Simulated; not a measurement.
**BeGaH (singlet): inputs that go wrong at distance Ga1–Be2 = 2.541 Å**

2 inputs are run for BeGaH (singlet) as typed; the log has to tell whether the result can be used and what must change.

Program: an electronic-structure code, Gaussian basis. Level of theory: the settings change from run to run. These are calculated values, not measurements.

### Step 1. The system

The geometry derives from a PBE0/def2-TZVP stationary point (not a proven minimum). One bond is set to the value named and the two fragments are kept rigid. No spin-orbit coupling is included. The filled d shell of Ga counts as core when cores are frozen.

3 atoms, charge 0, spin multiplicity 1.

Atoms are counted from 1 here; the program's logs count them from 0.

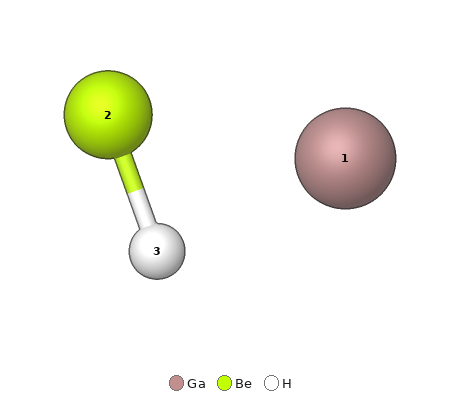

The structure; gallium pink, beryllium green, hydrogen white; atoms are numbered from 1 in the order of the file.

### Step 2. Attempt 1

Input file in.yaml:

```yaml
crystal:
  periodic: [false, false, false]
  atoms:
    - {symbol: Ga, position_ang: [0.000000, 0.010201, 0.309852]}
    - {symbol: Be, position_ang: [0.000000, -0.210049, -2.221584]}
    - {symbol: H, position_ang: [0.000000, 1.172431, -1.570049]}
basis:
  gaussian: {orbitals: def2-SVP}
hamiltonian: {xc: pbe}
correlation: {active_space: {window: {electrons: 2, orbitals: 2}}}
accuracy: high
```

The run is started by

```sh
dft run in.yaml --threads 1 --pin off --events-out ev --progress --plain --max-ram 2393MiB
```

Standard output:

```text
Error: invalid value for `correlation.active_space`: it starts from restricted Hartree–Fock orbitals; set hamiltonian.xc: hf without magnetization.spin_polarized
```

Wall time 0.03 s (1 thread of Arm Neoverse V2, shared host).

What is wrong: The run was refused. An active space is asked on a functional's orbitals. Cure: start from Hartree-Fock.

### Step 3. Attempt 2

Input file in.yaml:

```yaml
crystal:
  periodic: [false, false, false]
  atoms:
    - {symbol: Ga, position_ang: [0.000000, 0.010201, 0.309852]}
    - {symbol: Be, position_ang: [0.000000, -0.210049, -2.221584]}
    - {symbol: H, position_ang: [0.000000, 1.172431, -1.570049]}
basis:
  gaussian: {orbitals: def2-TZVPP}
magnetization: {spin_polarized: false}
correlation: {method: ccsdtq, electrons: all}
output: {forces: true}
```

Same command.

Standard output:

```text
Functional definition: HF
  name "HF"
  cite "Fock, Z. Phys. 61, 126 (1930) doi:10.1007/BF01340294"
  parent pbe
  exchange = exact_x
  correlation = 0
1021 factors; integrals over basis functions are off by at most 2.3e-7 eV
mean field evaluation 1: about -52744.8650 eV, gradient 8.6e0 eV
mean field evaluation 2: about -52744.8922 eV, gradient 8.6e0 eV
mean field evaluation 4: about -52745.5717 eV, gradient 2.1e0 eV
mean field evaluation 8: about -52745.6153 eV, gradient 4.1e-1 eV
mean field evaluation 16: about -52745.6223 eV, gradient 1.2e-6 eV
mean field evaluation 32: about -52742.2374 eV, gradient 5.9e-1 eV
mean field evaluation 64: about -52742.0664 eV, gradient 4.4e-4 eV
mean field -52745.62230937 eV, -1938.3658676024 hartree, gradient 1.2e-6 eV, S^2 0.000000; 1 other end points of the search recorded, 0 dependent functions left out; unrestricted orbitals would lower it
mean field evaluation 96: about -52746.2050 eV, gradient 1.5e-1 eV
determinant -52745.62230937 eV, -1938.3658676024 hartree, with singles and doubles -52757.35063658 eV, -1938.7968756775 hartree
determinant -52742.24915210 eV, -1938.2419063593 hartree, with singles and doubles -52754.02145897 eV, -1938.6745306572 hartree
reference -52745.62230937 eV, -1938.3658676024 hartree; 18, 18 occupied and 63, 63 virtual orbitals, 1021 factors
Error: the run needs more than the 2.33 GiB of memory given, because the steps of its equations don't fit beside its arrays
refused for memory
```

It took 8.5 s on 1 thread of Arm Neoverse V2, shared host; peak memory 0.73 GiB.

What is wrong: The run was refused for memory. The method is too large for the memory allowed. To mend it, freeze cores, shrink the basis or take a lower level.

### Step 4. Summary

| attempt | level | ended | cause | time |
| --- | --- | --- | --- | --- |
| 1 | CASSCF(2,2)/def2-SVP | refused | an active space is asked on a functional's orbitals | 0.03 s |
| 2 | CCSDTQ on RHF/def2-TZVPP | out of memory | the method is too large for the memory allowed | 8.5 s |

1 refused, 1 out of memory.
